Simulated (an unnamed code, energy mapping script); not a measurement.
# EuNiGe3: energy mapping under PBE+U (6 eV), part 2 of 3

How strongly do the moments of EuNiGe3 couple under PBE+U (6 eV)? The plan is to run several orders and fit a Heisenberg model.

PBE with U = 6 eV on Eu f, ortho-atomic projectors; plane waves, U on orthogonalised atomic orbitals unless named otherwise, collinear spin, no spin–orbit coupling.

So far: The starting structure; Which atoms carry moments; A run to fix the orbital filling.

### 4. Order 1: parallel, cell A of 10 atoms

Each cell gets its own parallel run on the same mesh, so that most of the mesh error cancels in the differences.

Contents of input.yaml:

```yaml
crystal:
  lattice:
    - [4.33152316, 0.0, 0.0]
    - [2.16576158, -2.16576158, -4.90647987]
    - [2.16576158, 6.49728474, -4.90647987]
  atoms:
    - { symbol: Eu, position: [0.00163299, 0.997550515, 0.999183505], spin: 7.0 }
    - { symbol: Eu, position: [0.00163299, 0.497550515, 0.499183505], spin: 7.0 }
    - { symbol: Ni, position: [0.34593768, 0.48109348, 0.82703116] }
    - { symbol: Ni, position: [0.34593768, 0.98109348, 0.32703116] }
    - { symbol: Ge, position: [0.74737291, 0.628940635, 0.876313545] }
    - { symbol: Ge, position: [0.74737291, 0.128940635, 0.376313545] }
    - { symbol: Ge, position: [0.24737291, 0.378940635, 0.126313545] }
    - { symbol: Ge, position: [0.24737291, 0.878940635, 0.626313545] }
    - { symbol: Ge, position: [0.58318451, 0.125223235, 0.708407745] }
    - { symbol: Ge, position: [0.58318451, 0.625223235, 0.208407745] }
magnetization:
  spin_polarized: true
kpoints:
  mp_grid: { grid: [8, 8, 8] }
hamiltonian:
  xc: pbe
  hubbard:
    sites:
      - { species: Eu, l: f, u_eff: 6.0 }
      - { site: 0, l: f, u_eff: 6.0, starting_ns: [{ spin: up, occupation_matrix: eu1_major }, { spin: down, occupation_matrix: eu1_minor }] }
      - { site: 1, l: f, u_eff: 6.0, starting_ns: [{ spin: up, occupation_matrix: eu1_major }, { spin: down, occupation_matrix: eu1_minor }] }
    projectors: ortho-atomic
    occupation_matrices:
      eu1_major:
        matrix:
          - [0.991, 0.0, 0.0, 0.0, 0.0, 0.0, 0.0]
          - [0.0, 0.989, 0.0, 0.0, 0.0, -0.004, 0.0]
          - [0.0, 0.0, 0.989, 0.0, 0.0, 0.0, 0.004]
          - [0.0, 0.0, 0.0, 0.99, 0.0, 0.0, 0.0]
          - [0.0, 0.0, 0.0, 0.0, 0.986, 0.0, 0.0]
          - [0.0, -0.004, 0.0, 0.0, 0.0, 0.989, 0.0]
          - [0.0, 0.0, 0.004, 0.0, 0.0, 0.0, 0.989]
      eu1_minor:
        matrix:
          - [0.002, 0.0, 0.0, 0.0, 0.0, 0.0, 0.0]
          - [0.0, 0.002, 0.0, 0.0, 0.0, 0.0, 0.0]
          - [0.0, 0.0, 0.002, 0.0, 0.0, 0.0, 0.0]
          - [0.0, 0.0, 0.0, 0.003, 0.0, 0.0, 0.0]
          - [0.0, 0.0, 0.0, 0.0, 0.002, 0.0, 0.0]
          - [0.0, 0.0, 0.0, 0.0, 0.0, 0.002, 0.0]
          - [0.0, 0.0, 0.0, 0.0, 0.0, 0.0, 0.002]
scf:
  occupations: { method: fermi_dirac, width: 0.1 }
output:
  eigenvalues: true
  write_density: true
  write_potential: true
  elf: true
  volumetric_format: npy
```

Started as:

```bash
dft run input.yaml --threads 4 --pin off --max-ram 8192MiB --backend cpu --events-out ev --progress --plain --runs-dir out
```

Numbers of over 12 decimals in the logs are rounded to 6 here.

Output:

```text
[...]
Crystal: 10 atoms, lattice volume = 184.112 Å³
Basis set: ecut = 420 eV, 3569 PW (Γ)
Bands: 101, of which v1, the nominal top of the filled ones, is band 77 counted from 1 (76 counted from 0)
Symmetry: 4 space group operations
[...]
k-points: 150 of 512 (time reversal used)
[...]
Starting moments: Σ|m| = 14 μB on 2 of 10 sites
[...]
SCF iter   1: F=—  HF=-54985.599533 eV  |F-HF|=—  |Δ(HF+E_count)|=         —  Δρ=2.18e-1 (↑2.18e-1 ↓1.70e-1)  dr2=2.52e1  dr2_m=5.88e1  M=14.411 μB ∫|m|=14.806 μB  β_m=1.00  ethr=3.10e-3  ⟨swp⟩=5.8  Hψ=102040  notcnv=0  defer=55
[...]
SCF iter  12: F=—  HF=-54986.724350 eV  |F-HF|=—  |Δ(HF+E_count)|=   1.46e-2  Δρ=1.37e-4 (↑1.23e-4 ↓1.37e-4)  dr2=5.37e-5  dr2_m=1.05e-5  M=13.916 μB ∫|m|=14.331 μB  β_m=0.30  ethr=4.42e-7  ⟨swp⟩=2.0  Hψ=50653  notcnv=0  defer=2817
[...]
spin-set hold released at iteration 12 (settled: charge residual and site-moment steps within their bounds): the magnetisation degrees of freedom join the quasi-Newton model from the next iteration; the mixer history was flushed
SCF iter  13: F=—  HF=-54986.731304 eV  |F-HF|=—  |Δ(HF+E_count)|=   6.95e-3  Δρ=1.32e-4 (↑6.34e-5 ↓1.32e-4)  dr2=2.13e-5  dr2_m=1.18e-5  M=13.917 μB ∫|m|=14.331 μB  β_m=0.65  ethr=3.49e-8  ⟨swp⟩=2.4  Hψ=50406  notcnv=0  defer=2817
[...]
SCF iter  19: F=-54986.738265 eV  HF=-54986.738265 eV  |F-HF|=8.54e-9  |Δ(HF+E_count)|=   1.07e-8  Δρ=1.35e-6 (↑1.35e-6 ↓1.11e-6)  dr2=1.36e-8  dr2_m=1.10e-9  M=13.916 μB ∫|m|=14.330 μB  ethr=6.49e-11  ⟨swp⟩=11.5  Hψ=114849  notcnv=0
SCF 1 converged in 19 iterations: F = -54986.738265 eV  dr2 = 1.36e-8
[...]
SCF converged after 19 iterations
Magnetization: 13.9159 μB (83.9580 up, 70.0420 down)
Absolute magnetization: 14.3297 μB (∫|ρ↑−ρ↓|, with the PAW one-centre terms)
[...]
Per-site moments (μB) at R_I (Å): [(6.885441, 1.305839), (6.885441, 1.305839), (-0.029441, 0.960339), (-0.029441, 0.960339), (-0.012640, 0.978419), (-0.012640, 0.978419), (-0.012512, 0.978419), (-0.012512, 0.978419), (-0.010831, 0.960339), (-0.010831, 0.960339)]
Free energy (F): -54986.738265 eV
[...]
Internal energy: -54986.631127 eV  (E = F + TS)
E sigma→0 (E₀):  -54986.684696 eV
Entropy (-TS):   -0.107138 eV (-10.714 meV/atom)
Fermi energy:    13.249352 eV
[...]
--- Specified on-site occupations, and those of the state reported ---
  electrons in the specified blocks: 13.8760 specified, 13.8708 found
  site 1 (l=f) ↓: largest change of an orbital's occupation 0.0009; electrons 0.0150 specified, 0.0130 found; spectral distance 0.0013
[...]
site 0 (l=f) ↑: largest change of an orbital's occupation 0.0006; electrons 6.9230 specified, 6.9224 found; spectral distance 0.0010
[...]
--- Band table (eV; the first three rows and the last of 300) ---
  k-point 0 ↑: bands = [... 73 lower, 11.5459, 11.5532, 11.5656, 11.6333, 11.6600, 11.6685, 11.7660, 11.7664, ... 20 higher]
  k-point 1 ↑: bands = [... 73 lower, 11.5476, 11.5508, 11.5578, 11.6202, 11.6494, 11.6938, 11.8020, 11.8282, ... 20 higher]
  k-point 2 ↑: bands = [... 73 lower, 11.5355, 11.5473, 11.5699, 11.5712, 11.6741, 11.7840, 11.8779, 11.9202, ... 20 higher]
  k-point 149 ↓: bands = [... 73 lower, 15.2145, 16.1814, 16.1814, 16.9586, 16.9586, 17.3633, 17.3633, 18.5020, ... 20 higher]
Occupation matrices written to <dir>
```

The job ended after 7 min (4 threads of Arm Neoverse V1, shared host; peak memory 4.2 GiB).

Spin moment in the sphere by atom:

```
atom  spin moment in the sphere (μB)
 Eu1                            6.89
 Eu2                            6.89
 Ni3                           -0.03
 Ni4                           -0.03
 Ge5                           -0.01
 Ge6                           -0.01
 Ge7                           -0.01
 Ge8                           -0.01
 Ge9                           -0.01
Ge10                           -0.01
```

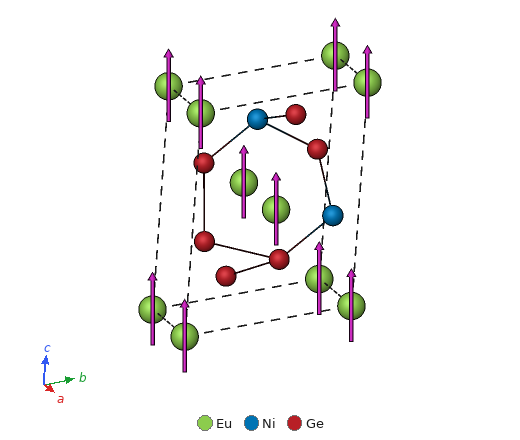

Spin moment in the sphere as arrows, the longest 6.89 μB. Up and down stand for the sign. Arrows give size and sign along the axis of quantisation, drawn up and down the page. Some periodic images of atoms are drawn too.

The run ends ferromagnetic.

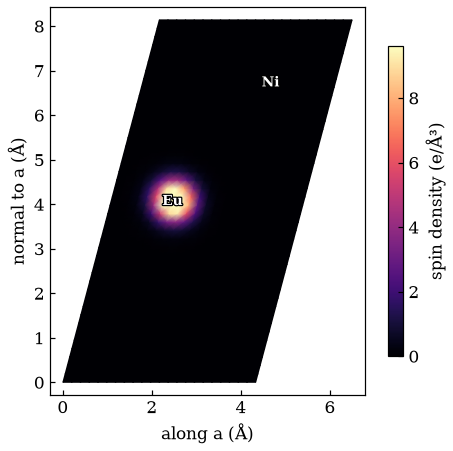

Spin density in the ac plane at fractional y = 0.481, with atoms of Eu and Ni within 0.2 Å of it. The map starts off the cell's origin, so that atoms lie inside it.

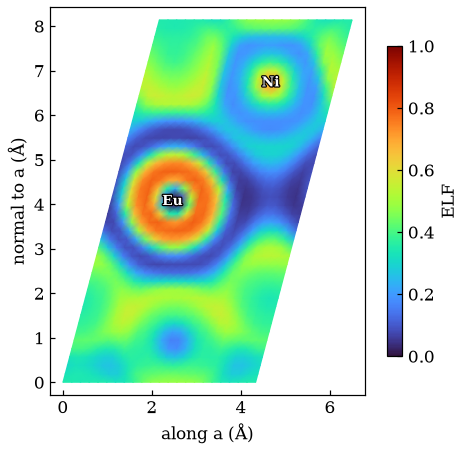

ELF in the ac plane at fractional y = 0.481, with atoms of Eu and Ni within 0.2 Å of it. It is the smooth field of the valence electrons, not physical close to the nuclei. The map starts off the cell's origin, so that atoms lie inside it.

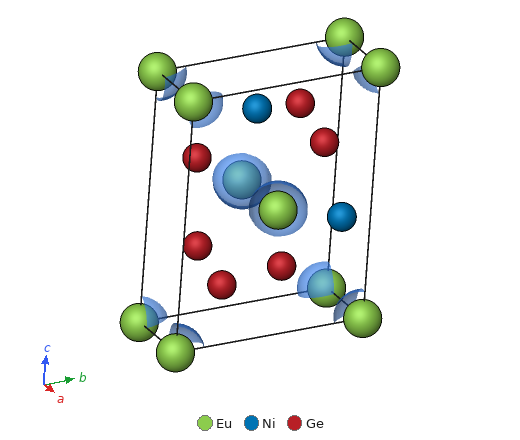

Surface of ELF = 0.71.

### 5. Run 2 (compensated +−; cell A, 10 atoms)

This order reverses 2 of the 4 neighbours at 4.33 Å, 4 of the 8 neighbours at 5.78 Å and 4 of the 4 neighbours at 6.13 Å, counted for an average magnetic atom.

input.yaml: that of step 4 with these lines changed.

```diff
@@ -7,3 +7,3 @@
     - { symbol: Eu, position: [0.00163299, 0.997550515, 0.999183505], spin: 7.0 }
-    - { symbol: Eu, position: [0.00163299, 0.497550515, 0.499183505], spin: 7.0 }
+    - { symbol: Eu, position: [0.00163299, 0.497550515, 0.499183505], spin: -7.0 }
     - { symbol: Ni, position: [0.34593768, 0.48109348, 0.82703116] }
@@ -26,3 +26,3 @@
       - { site: 0, l: f, u_eff: 6.0, starting_ns: [{ spin: up, occupation_matrix: eu1_major }, { spin: down, occupation_matrix: eu1_minor }] }
-      - { site: 1, l: f, u_eff: 6.0, starting_ns: [{ spin: up, occupation_matrix: eu1_major }, { spin: down, occupation_matrix: eu1_minor }] }
+      - { site: 1, l: f, u_eff: 6.0, starting_ns: [{ spin: up, occupation_matrix: eu1_minor }, { spin: down, occupation_matrix: eu1_major }] }
     projectors: ortho-atomic
```

Output:

```text
[...]
Crystal: 10 atoms, lattice volume = 184.112 Å³
Basis set: ecut = 420 eV, 3569 PW (Γ)
Bands: 101, of which v1, the nominal top of the filled ones, is band 77 counted from 1 (76 counted from 0)
Symmetry: 2 space group operations
[...]
k-points: 150 of 512 (time reversal used)
[...]
Starting moments: Σ|m| = 14 μB on 2 of 10 sites
Starting magnetic order: antiferromagnet; a translation exchanges its spin sublattices: spin-degenerate at every k-point
[...]
SCF iter   1: F=—  HF=-54985.669087 eV  |F-HF|=—  |Δ(HF+E_count)|=         —  Δρ=1.95e-1 (↑1.95e-1 ↓1.95e-1)  dr2=2.51e1  dr2_m=5.88e1  M=0.000 μB ∫|m|=14.815 μB  β_m=1.00  ethr=3.10e-3  ⟨swp⟩=5.6  Hψ=51194  notcnv=0  defer=400
[...]
SCF iter  18: F=-54986.739047 eV  HF=-54986.739047 eV  |F-HF|=3.37e-8  |Δ(HF+E_count)|=   9.28e-8  Δρ=3.31e-6 (↑3.31e-6 ↓3.31e-6)  dr2=5.82e-8  dr2_m=5.67e-10  M=0.000 μB ∫|m|=14.290 μB  ethr=6.49e-11  ⟨swp⟩=12.2  Hψ=77095  notcnv=0
SCF 1 converged in 18 iterations: F = -54986.739047 eV  dr2 = 5.82e-8
[...]
SCF converged after 18 iterations
Magnetization: 0.0000 μB (77.0000 up, 77.0000 down)
Absolute magnetization: 14.3048 μB (∫|ρ↑−ρ↓|, with the PAW one-centre terms)
[...]
Per-site moments (μB) at R_I (Å): [(6.891385, 1.305839), (-6.891385, 1.305839), (0.000942539, 0.960339), (-0.000942539, 0.960339), (-0.00254339, 0.978419), (0.00254339, 0.978419), (-0.00137125, 0.978419), (0.00137125, 0.978419), (-0.000426531, 0.960339), (0.000426531, 0.960339)]
Free energy (F): -54986.739047 eV
[...]
Internal energy: -54986.631947 eV  (E = F + TS)
E sigma→0 (E₀):  -54986.685497 eV
Entropy (-TS):   -0.107100 eV (-10.710 meV/atom)
Fermi energy:    13.251187 eV
[...]
--- Specified on-site occupations, and those of the state reported ---
  electrons in the specified blocks: 13.8760 specified, 13.8711 found
[...]
--- Band table (eV; the first three rows and the last of 300) ---
  k-point 0 ↑: bands = [... 73 lower, 11.7651, 12.4726, 13.0678, 13.2970, 13.5718, 13.6853, 13.6928, 14.4572, ... 20 higher]
  k-point 1 ↑: bands = [... 73 lower, 11.8029, 12.4424, 12.9131, 13.1664, 13.2347, 13.6060, 13.9936, 14.4830, ... 20 higher]
  k-point 2 ↑: bands = [... 73 lower, 11.8792, 12.2944, 12.6682, 12.7679, 13.0957, 13.4038, 14.2816, 14.5867, ... 20 higher]
  k-point 149 ↓: bands = [... 73 lower, 11.7623, 11.8554, 12.1750, 12.2506, 14.7713, 14.8346, 15.0275, 15.2007, ... 20 higher]
Occupation matrices written to <dir>
```

Wall time 3.4 min (4 threads); peak memory 3.8 GiB.

Spin moment in the sphere by atom:

```
atom  spin moment in the sphere (μB)
 Eu1                            6.89
 Eu2                           -6.89
 Ni3                            0.00
 Ni4                            0.00
 Ge5                            0.00
 Ge6                            0.00
 Ge7                            0.00
 Ge8                            0.00
 Ge9                            0.00
Ge10                            0.00
```

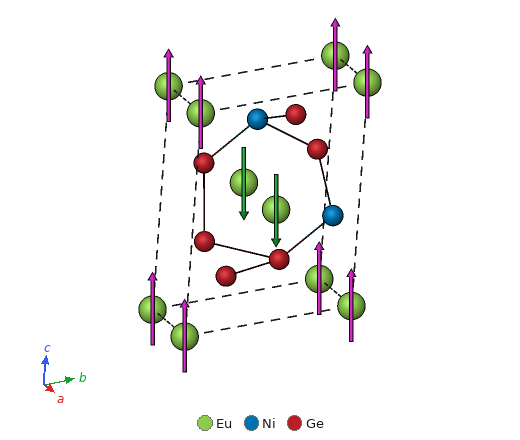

Spin moment in the sphere as arrows, the longest 6.89 μB. Up and down stand for the sign. Arrows give size and sign along the axis of quantisation, drawn up and down the page. The two directions have two colours. Some periodic images of atoms are drawn too.

The run ends antiferromagnetic, 0.40 meV a magnetic atom below the parallel order of its cell (energies taken at zero occupation width, not the printed F).

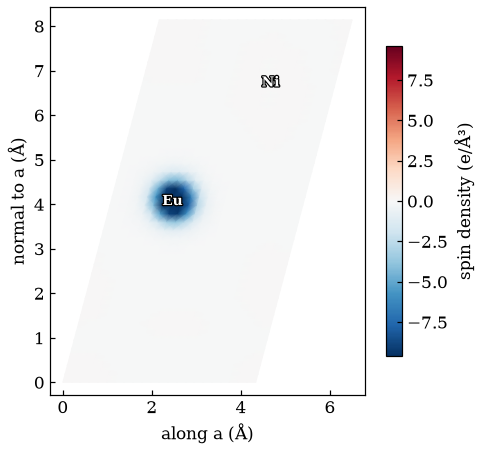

Spin density in the ac plane at fractional y = 0.481, with atoms of Eu and Ni within 0.2 Å of it. The map starts off the cell's origin, so that atoms lie inside it.

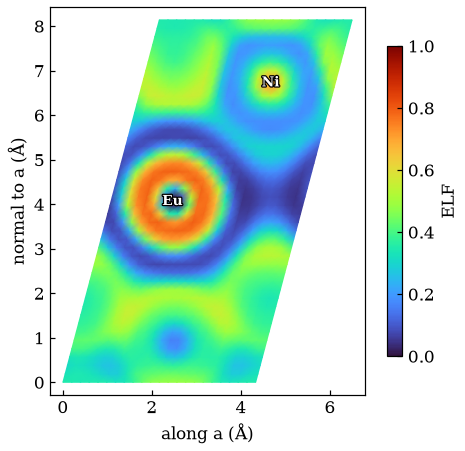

ELF in the ac plane at fractional y = 0.481, with atoms of Eu and Ni within 0.2 Å of it. It is the smooth field of the valence electrons, not physical close to the nuclei. The map starts off the cell's origin, so that atoms lie inside it.

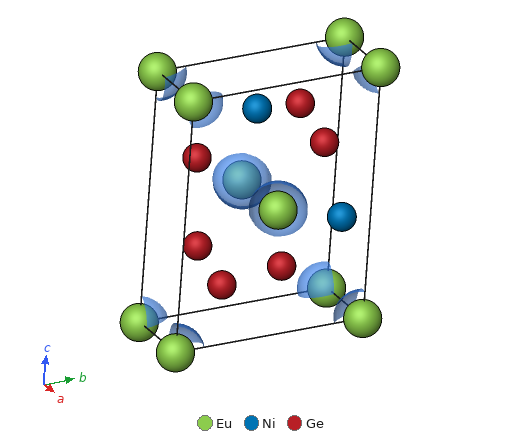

Surface of ELF = 0.71.

### 6. Run 3 (parallel; cell B, 10 atoms)

A new cell needs its own zero of energy.

This run holds the same structure in another cell (b 5.784 → 4.332 Å, c 8.425 → 9.813 Å, α 72.5 → 90.0°, β 75.1 → 90.0°, γ 68.0 → 90.0°).

Contents of input.yaml:

```yaml
crystal:
  lattice:
    - [0.0, -4.33152316, 0.0]
    - [-4.33152316, 0.0, 0.0]
    - [0.0, 0.0, -9.81295974]
  atoms:
    - { symbol: Eu, position: [0.5, 0.5, 0.49836701], spin: 7.0 }
    - { symbol: Eu, position: [0.0, 0.0, 0.99836701], spin: 7.0 }
    - { symbol: Ni, position: [0.5, 0.5, 0.15406232] }
    - { symbol: Ni, position: [0.0, 0.0, 0.65406232] }
    - { symbol: Ge, position: [0.5, 0.0, 0.25262709] }
    - { symbol: Ge, position: [0.0, 0.5, 0.75262709] }
    - { symbol: Ge, position: [0.0, 0.5, 0.25262709] }
    - { symbol: Ge, position: [0.5, 0.0, 0.75262709] }
    - { symbol: Ge, position: [0.5, 0.5, 0.91681549] }
    - { symbol: Ge, position: [0.0, 0.0, 0.41681549] }
magnetization:
  spin_polarized: true
kpoints:
  mp_grid: { grid: [7, 7, 3] }
hamiltonian:
  xc: pbe
  hubbard:
    sites:
      - { species: Eu, l: f, u_eff: 6.0 }
      - { site: 0, l: f, u_eff: 6.0, starting_ns: [{ spin: up, occupation_matrix: eu1_major }, { spin: down, occupation_matrix: eu1_minor }] }
      - { site: 1, l: f, u_eff: 6.0, starting_ns: [{ spin: up, occupation_matrix: eu1_major }, { spin: down, occupation_matrix: eu1_minor }] }
    projectors: ortho-atomic
    occupation_matrices:
      eu1_major:
        matrix:
          - [0.991, 0.0, 0.0, 0.0, 0.0, 0.0, 0.0]
          - [0.0, 0.989, 0.0, 0.0, 0.0, -0.004, 0.0]
          - [0.0, 0.0, 0.989, 0.0, 0.0, 0.0, 0.004]
          - [0.0, 0.0, 0.0, 0.99, 0.0, 0.0, 0.0]
          - [0.0, 0.0, 0.0, 0.0, 0.986, 0.0, 0.0]
          - [0.0, -0.004, 0.0, 0.0, 0.0, 0.989, 0.0]
          - [0.0, 0.0, 0.004, 0.0, 0.0, 0.0, 0.989]
      eu1_minor:
        matrix:
          - [0.002, 0.0, 0.0, 0.0, 0.0, 0.0, 0.0]
          - [0.0, 0.002, 0.0, 0.0, 0.0, 0.0, 0.0]
          - [0.0, 0.0, 0.002, 0.0, 0.0, 0.0, 0.0]
          - [0.0, 0.0, 0.0, 0.003, 0.0, 0.0, 0.0]
          - [0.0, 0.0, 0.0, 0.0, 0.002, 0.0, 0.0]
          - [0.0, 0.0, 0.0, 0.0, 0.0, 0.002, 0.0]
          - [0.0, 0.0, 0.0, 0.0, 0.0, 0.0, 0.002]
scf:
  occupations: { method: fermi_dirac, width: 0.1 }
output:
  eigenvalues: true
```

Output:

```text
[...]
Crystal: 10 atoms, lattice volume = 184.112 Å³
Basis set: ecut = 420 eV, 3569 PW (Γ)
Bands: 101, of which v1, the nominal top of the filled ones, is band 77 counted from 1 (76 counted from 0)
Symmetry: 16 space group operations
[...]
k-points: 20 of 147 (time reversal used)
[...]
Starting moments: Σ|m| = 14 μB on 2 of 10 sites
[...]
k-point 1 ↑: bands = [... 73 lower, 11.5967, 11.6916, 11.7709, 11.7709, 11.7850, 11.7850, 11.8165, 11.8326, ... 20 higher]
  k-point 2 ↑: bands = [... 73 lower, 11.5630, 11.5902, 11.6297, 11.6708, 11.7519, 11.9146, 11.9215, 11.9647, ... 20 higher]
  k-point 19 ↓: bands = [... 73 lower, 16.0852, 16.7762, 16.8808, 17.7678, 18.0372, 18.4125, 18.4989, 18.9777, ... 20 higher]
Occupation matrices written to <dir>
[key lines of the parts left out:]
SCF converged after 19 iterations
Magnetization: 13.9123 μB (83.9561 up, 70.0439 down)
Free energy (F): -54986.735445 eV
Fermi energy:    13.276355 eV
```

The job ended after 60 s (4 threads; peak memory 1.1 GiB).

The run ends ferromagnetic. For each magnetic atom its energy differs from the parallel run of the first cell by 1.28 meV, an error that one common reference would have brought in.

### 7. Compensated +− start in cell B (10 atoms)

This order reverses 0 of the 4 neighbours at 4.33 Å, 8 of the 8 neighbours at 5.78 Å and 0 of the 4 neighbours at 6.13 Å, counted for an average magnetic atom.

input.yaml: that of step 6 with these lines changed.

```diff
@@ -7,3 +7,3 @@
     - { symbol: Eu, position: [0.5, 0.5, 0.49836701], spin: 7.0 }
-    - { symbol: Eu, position: [0.0, 0.0, 0.99836701], spin: 7.0 }
+    - { symbol: Eu, position: [0.0, 0.0, 0.99836701], spin: -7.0 }
     - { symbol: Ni, position: [0.5, 0.5, 0.15406232] }
@@ -26,3 +26,3 @@
       - { site: 0, l: f, u_eff: 6.0, starting_ns: [{ spin: up, occupation_matrix: eu1_major }, { spin: down, occupation_matrix: eu1_minor }] }
-      - { site: 1, l: f, u_eff: 6.0, starting_ns: [{ spin: up, occupation_matrix: eu1_major }, { spin: down, occupation_matrix: eu1_minor }] }
+      - { site: 1, l: f, u_eff: 6.0, starting_ns: [{ spin: up, occupation_matrix: eu1_minor }, { spin: down, occupation_matrix: eu1_major }] }
     projectors: ortho-atomic
```

Output:

```text
[...]
Crystal: 10 atoms, lattice volume = 184.112 Å³
Basis set: ecut = 420 eV, 3569 PW (Γ)
Bands: 101, of which v1, the nominal top of the filled ones, is band 77 counted from 1 (76 counted from 0)
Symmetry: 8 space group operations
[...]
k-points: 20 of 147 (time reversal used)
[...]
Starting moments: Σ|m| = 14 μB on 2 of 10 sites
[...]
k-point 1 ↑: bands = [... 73 lower, 11.7809, 12.4889, 13.7374, 13.9945, 13.9945, 14.1433, 14.3352, 14.4643, ... 20 higher]
  k-point 2 ↑: bands = [... 73 lower, 11.9099, 12.5568, 13.2318, 13.5687, 13.7747, 14.3220, 14.5262, 15.0181, ... 20 higher]
  k-point 19 ↓: bands = [... 73 lower, 11.6239, 11.6299, 11.8260, 11.8964, 14.5932, 14.8671, 15.7321, 16.0047, ... 20 higher]
Occupation matrices written to <dir>
[key lines of the parts left out:]
SCF converged after 17 iterations
Magnetization: 0.0000 μB (77.0000 up, 77.0000 down)
Free energy (F): -54986.737642 eV
Fermi energy:    13.277950 eV
```

Run time: 27 s. Hardware: 4 threads; peak memory 1 GiB.

The run ends antiferromagnetic, 1.30 meV a magnetic atom below the parallel order of its cell (energies taken at zero occupation width, not the printed F).

(Part 2 of 3 ends here.)

[Logs and program files are shortened in this print: banners, set-up blocks, solver, clock and traceback lines can be left out without a mark of their own.]

[Logs are printed without paths, hosts, clocks, repeated set-up lines and the standing remarks that a program may print on its own settings, such as how far it seeks lower states.]

[Hosts, paths, dates, database ids (printed as entryN), source tags and the programs' standing remarks are cut or masked in the printed files.]

[Where a cell is said to come from a database of computed structures, the database is the Materials Project.]
